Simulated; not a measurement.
# Te on the S site in ZnS: how the atoms around it move

Te on the S site in ZnS, a crystal with space group F4̄3m: neutral, in a supercell of 54 atoms. The atoms were relaxed with r²SCAN.

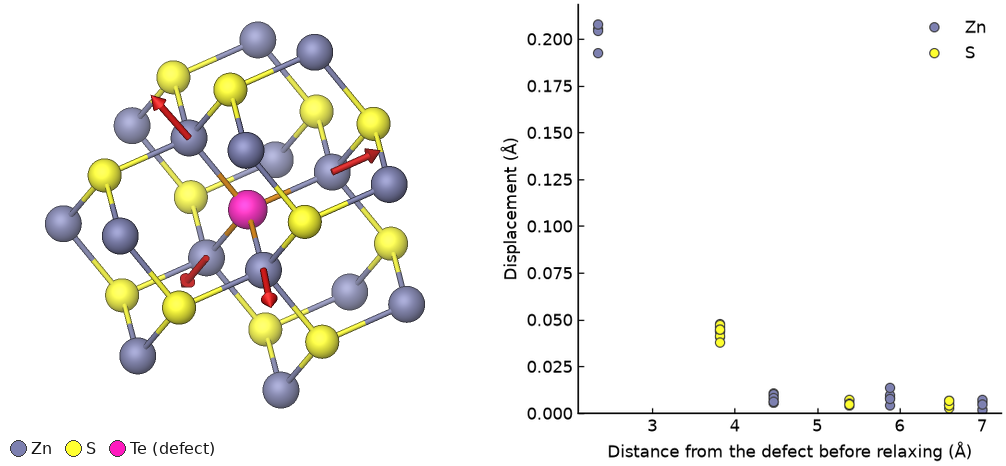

Left: the surroundings of the defect before relaxing, with arrows 7 times as long as the displacements. Right: how far each other atom moves.

The nearest neighbours of the Te atom are four Zn. Their distance from it grows from 2.33 to 2.54 Å on average. The largest displacement of another atom is 0.21 Å; beyond 5.7 Å, half the shortest distance between a defect and its periodic image, no atom moves by more than 0.02 Å.

Run time: 91 s on 8 threads of Arm Neoverse V1, shared host (relaxation of atoms, r2SCAN, Zn27TeS26, 54 atoms, k-mesh 1×1×1, cutoff 500 eV).
